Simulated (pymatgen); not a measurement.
# CsNa₂: powder lines when the lattice is scaled

CsNa₂ in the hexagonal space group P6₃/mmc, with a = 7.851 Å and c = 13.090 Å (computed by DFT). Kinematic patterns for Co Kα radiation (1.7903 Å), computed for this cell and for copies with all axes scaled by −2.0 % and −1.0 %.

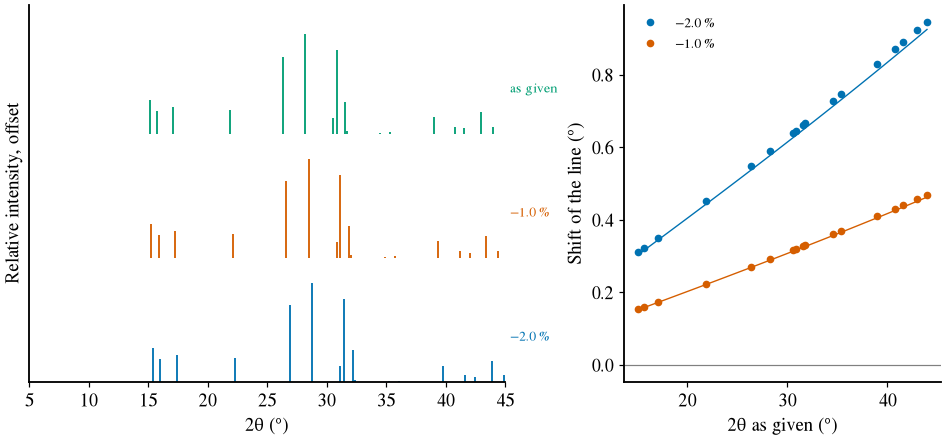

When every axis shrinks by 2.0 %, (100) at 15.13° moves by 0.31° and (212) at 43.95° by 0.95°. Differentiating Bragg's law gives Δ(2θ) = −2 tan θ · Δd/d (the curves on the right), so the same strain shifts lines at high angles most. That's why lattice constants are best taken from them. Whether CsNa₂ takes this structure at room conditions isn't tested here.

Run times and hardware (pymatgen, X-ray powder pattern, CsNa2): 3 runs, 1.2 s each, on 1 thread of Arm Neoverse V2, shared host.
